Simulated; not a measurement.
# CuNi3N: one candidate structure, part 2 of 2

Where does CuNi3N go from the start given, structure listed in a database for this formula (Pm-3m, No. 221)?

DFT PBE, scalar-relativistic, plane waves, PAW.

## Step 4: The relaxation

Contents of input.yaml:

```yaml
crystal:
  lattice:
    - [3.7375671642, 0.0, 0.0]
    - [0.0, 3.7375671642, 0.0]
    - [0.0, 0.0, 3.7375671642]
  atoms:
    - { symbol: Cu, position: [0.0, 0.0, 0.0] }
    - { symbol: Ni, position: [0.0, 0.5, 0.5] }
    - { symbol: Ni, position: [0.5, 0.5, 0.0] }
    - { symbol: Ni, position: [0.5, 0.0, 0.5] }
    - { symbol: "N", position: [0.5, 0.5, 0.5] }
basis:
  ecutwfc: 420
kpoints:
  mp_grid: { grid: [10, 10, 10] }
hamiltonian:
  xc: pbe
scf:
  occupations: { method: gaussian, width: 0.1 }
output:
  forces: true
  stress: true
  eigenvalues: true
  write_density: true
  write_potential: true
  elf: true
  volumetric_format: npy
relax:
  adjacent_minimum: "off"
  f_tol: 0.01
  max_steps: 80
  cell: { stress_tol: 0.05 }
```

On the command line:

```
$ dft run input.yaml --threads 1 --pin off --max-ram 2560MiB --backend cpu --events-out ev --progress --plain --runs-dir out
```

Log, cut to the lines that bear on the results:

```text
Warning: RAYON_NUM_THREADS=1 ignored (pool sized by the plan → 1); use --threads N
[...]
Pseudopotentials: kind: paw
Pseudopotential: Cu, paw, valence charge 19, recommended cutoff 420 eV (normal), Cu.paw
Pseudopotential: Ni, paw, valence charge 18, recommended cutoff 420 eV (normal), Ni.paw
Pseudopotential: N, paw, valence charge 5, recommended cutoff 420 eV (normal), N.paw
Functional definition: PBE
[...]
Crystal: 5 atoms, lattice volume = 52.212 Å³
Basis set: ecut = 420 eV, 1021 PW (Γ), exchange–correlation on 50×50×50 points (8 copies of the dense FFT grid, shifted against one another)
Bands: 47, of which v1, the nominal top of the filled ones, is band 39 counted from 1 (38 counted from 0)
Symmetry: 48 space group operations
Space group: Pm-3m (ITA 221), of the structure as read, at distance tolerance 3.7e-5 Å
k-points: 56 of 1000
[...]
        0.000000      -0.000000       0.001904
  P = ⅓ Tr σ = 0.0019 GPa (0.019 kbar)
--- Band table (eV; the first three rows and the last of 56) ---
[...]
--- Relaxed structure (3 steps of the walk, 3 accepted, 1 SCFs on fresh bases) ---
  F+E_penalty+E_count = -24528.33545086 eV   max|allowed force component| = 9.435e-29 eV/Å   (the final SCF, on the basis selected at the relaxed cell)
  cell:  # Å, volume = 52.2767 Å³
    - [3.73911984508894, -5.416677968589101e-35, 2.0061770254033706e-36]
    - [-5.416677968589101e-35, 3.73911984508894, 0.0]
    - [4.012354050806741e-36, 0.0, 3.73911984508894]
  atoms:
    - { symbol: Cu, position: [7.380451747134098e-38, -2.5160630914893256e-39, 8.38687698888013e-40] }
    - { symbol: Ni, position: [9.057827144128936e-38, 0.49999999999999994, 0.49999999999999994] }
    - { symbol: Ni, position: [0.49999999999999994, 0.49999999999999994, 1.7612441668837357e-38] }
    - { symbol: Ni, position: [0.49999999999999994, -6.70950159081097e-39, 0.49999999999999994] }
    - { symbol: N, position: [0.49999999999999994, 0.49999999999999994, 0.49999999999999994] }
```

Run time: 32 s. Hardware: 1 thread of Arm Neoverse V2, shared host; peak memory 0.42 GiB.

Relaxation path:

| step | energy from step 1 (eV/cell) | largest force component (eV/Å) | pressure (GPa) | volume (Å³) |
| --- | --- | --- | --- | --- |
| 1 | 0.0000 | 0.0000 | 0.25 | 52.21 |
| 2 | 0.0000 | 0.0000 | 0.13 | 52.24 |
| 3 | 0.0001 | 0.0000 | 0.00 | 52.28 |
| 4 | 0.0000 | 0.0000 | 0.00 | 52.28 |

Step 1 is the start. Step 4 repeats the geometry before it on a plane-wave basis chosen anew for that cell, so its energy need not be comparable with the rows above.

|  | before | after | change |
| --- | --- | --- | --- |
| a (Å) | 3.738 | 3.739 | 0.0 % |
| b (Å) | 3.738 | 3.739 | 0.0 % |
| c (Å) | 3.738 | 3.739 | 0.0 % |
| volume (Å³/atom) | 10.44 | 10.46 | +0.1 % |
| shortest distance (Å) | 1.869 | 1.870 | 0.0 % |
| space group (0.01 Å) | Pm-3m | Pm-3m | same |

Forces and stress were held to the start's 48 operations: a distortion of lower symmetry was not tested.

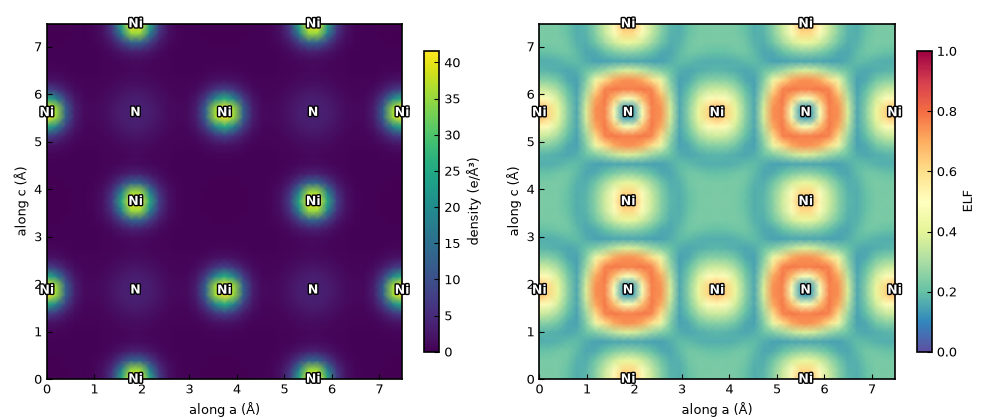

Density (left) and ELF (right) in a lattice plane of the grid's cell (edges 3.74 and 3.74 Å, at 0.500 of the third edge), which holds Ni and N. Only atoms in the plane are labelled; the density scale stops at 41.57 e/Å³. Both are smooth fields of the valence electrons: close to the nuclei they are not physical.

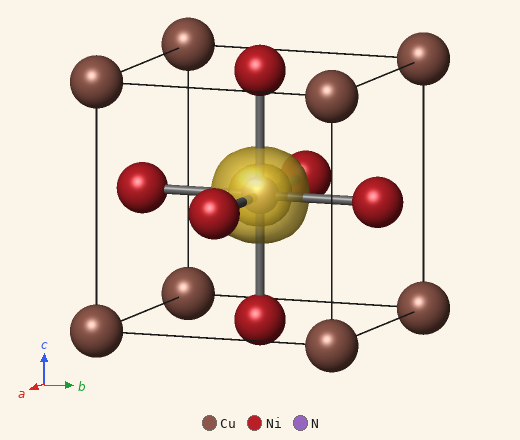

Surface of ELF = 0.72, drawn in one cell.

The highest ELF values outside the cores: 0.78 in the shell around N, 0.6 Å from N.

## Step 5: Results

This closing draws on all 2 parts. Changes of volume or cell count from the first structure of part 1.

Formation energies count from the elements, computed with the same settings in runs not shown here.

```
                          quantity                                                                      value
                              cell  a = 3.739 Å, b = 3.739 Å, c = 3.739 Å, α = 90.00°, β = 90.00°, γ = 90.00°
                       space group                                                            Pm-3m (No. 221)
                            volume                                                              10.46 Å³/atom
                   gap on the mesh                                                               none (metal)
formation energy from the elements                                                             +0.006 eV/atom
```

The space group stayed Pm-3m, and from the first guess the volume went from 10.15 to 10.46 Å³/atom. Its formation energy is near zero. A spin-polarised run here lost its starting moments, which speaks against magnetism, though one start doesn't rule it out.
